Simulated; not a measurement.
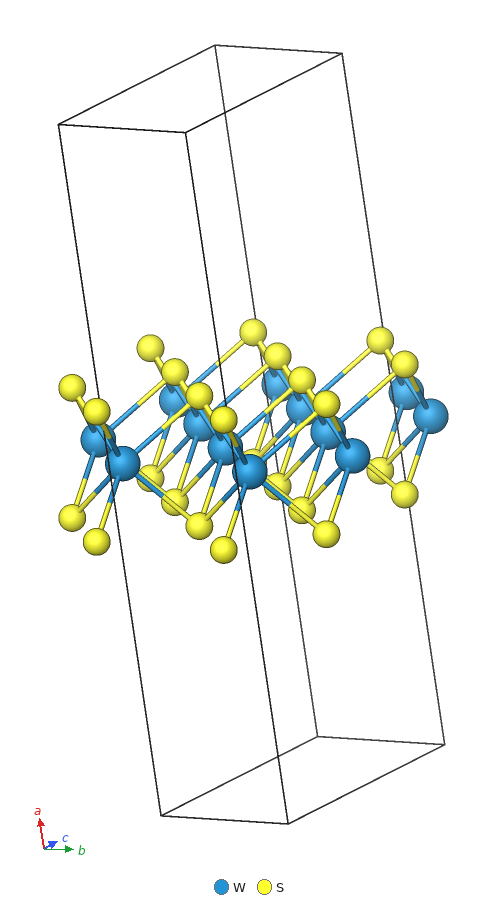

Ball-and-stick model, viewed from the side at a slight tilt. Lines trace the edges of the cell (the run's own, in a reduced setting). Bonded atoms from the next cells complete the picture.

WS2, a = 17.25 Å, b = 3.18 Å, c = 11.02 Å, α = 90.00°, β = 99.19°, γ = 95.29°.

Theory: DFT r2SCAN, scalar-relativistic, plane waves, PAW. Numerical settings: plane-wave cutoff 500 eV, k-points about 0.25 Å⁻¹ apart, Gaussian smearing of 0.05 eV, no spin polarisation.

Metal or not?

A semiconductor at this level, with a gap of 1.98 eV on the k-mesh (the true edges may lie between mesh points, so the gap can be somewhat smaller).

The structure was taken from a structure listed in the Materials Project. Earlier steps of the study, as a rule a relaxation of our own, may have changed the cell and positions, so they can lie some per cent off the listed ones. The program was used for an electronic-structure calculation on it.

The r2SCAN single point behind this (12 atoms in its input) took 2.3 min of wall time on 2 threads of Arm Neoverse V1, with a peak memory of 2 GiB. The host was shared, so the time is rough. The program was a development build.
